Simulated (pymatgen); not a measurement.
# CaZn: powder lines when the lattice is scaled

CaZn (space group Pmma, No. 51), a = 5.226 Å, b = 3.673 Å and c = 5.239 Å (computed by DFT). Kinematic patterns for Mo Kα₁ radiation (0.7093 Å), computed for this cell and for copies with all axes scaled by +0.5 % and +1.0 %.

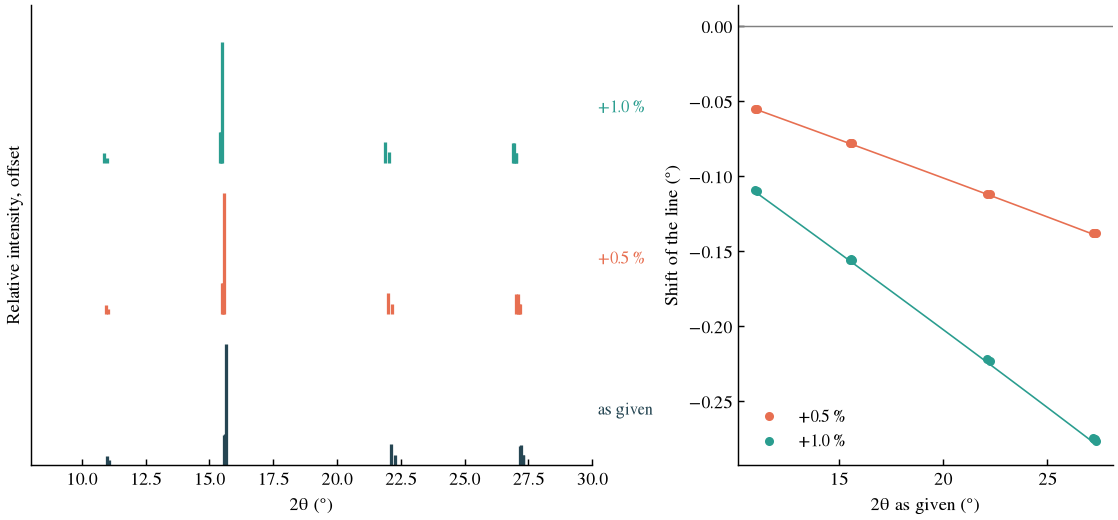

When every axis grows by 1.0 %, (101) at 11.00° moves by −0.11° and (220) at 27.31° by −0.28°. Differentiating Bragg's law gives Δ(2θ) = −2 tan θ · Δd/d (the curves on the right), so the same strain shifts lines at high angles most. That's why lattice constants are best taken from them. Whether CaZn takes this structure at room conditions isn't tested here.

What the underlying runs cost (pymatgen, X-ray powder pattern, CaZn): 3 runs, 2.2 to 2.5 s each, on 1 thread of Arm Neoverse N1, shared host.
